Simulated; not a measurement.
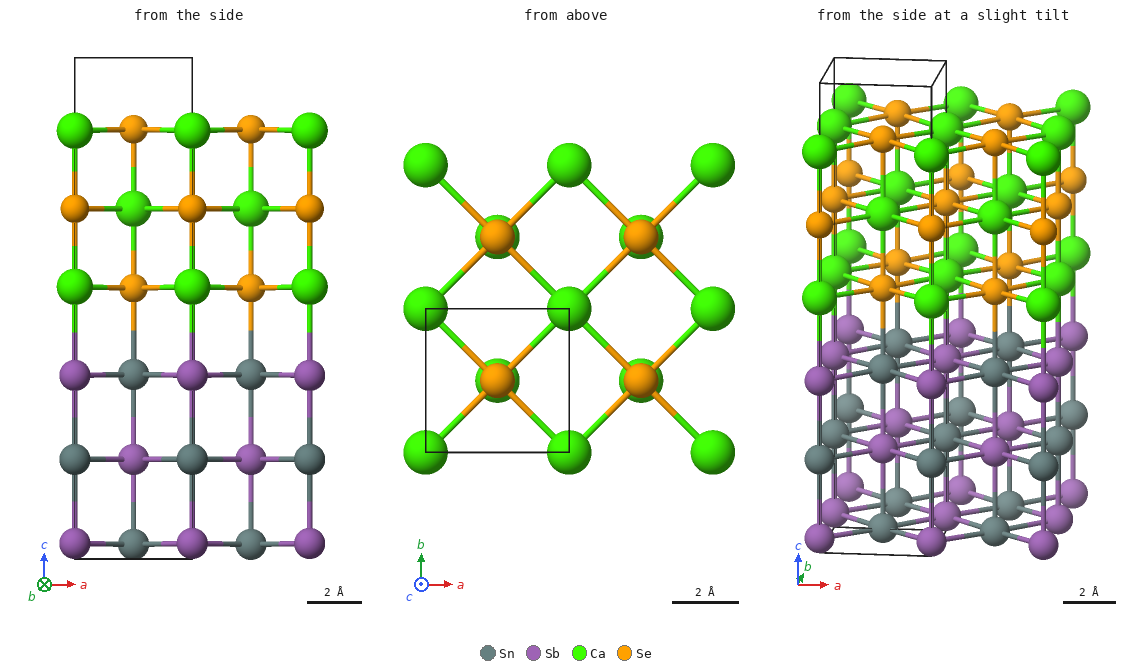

A ball-and-stick picture of a periodic stack of two materials, seen from the side, from above and from the side at a slight tilt; the box is the simulation cell in a reduced setting, and 2×2 cells are drawn in the plane (a layer on the cell's face shows at both ends).

### Describe the two parts of the stack.

SnSb (1 0 0) (Fm-3m, 6 atoms) and CaSe (1 0 0) (Fm-3m, 6 atoms).

### Give the in-plane cell and the period of the stack.

The in-plane vectors are 4.38 and 4.38 Å long, those of SnSb, to which CaSe is strained; the stack repeats after 18.7 Å.

The atoms and the stacking vector were relaxed with DFT PBE, scalar-relativistic, plane waves, PAW, the in-plane cell held. The two parents, named as they started, are listed structures, not always the stable forms, and thin layers can change their stacking on relaxation.

Time and hardware: the PBE cell relaxation behind this (12 atoms in its input) took 11 min of wall time on one thread (processor not recorded). The program was a development build.
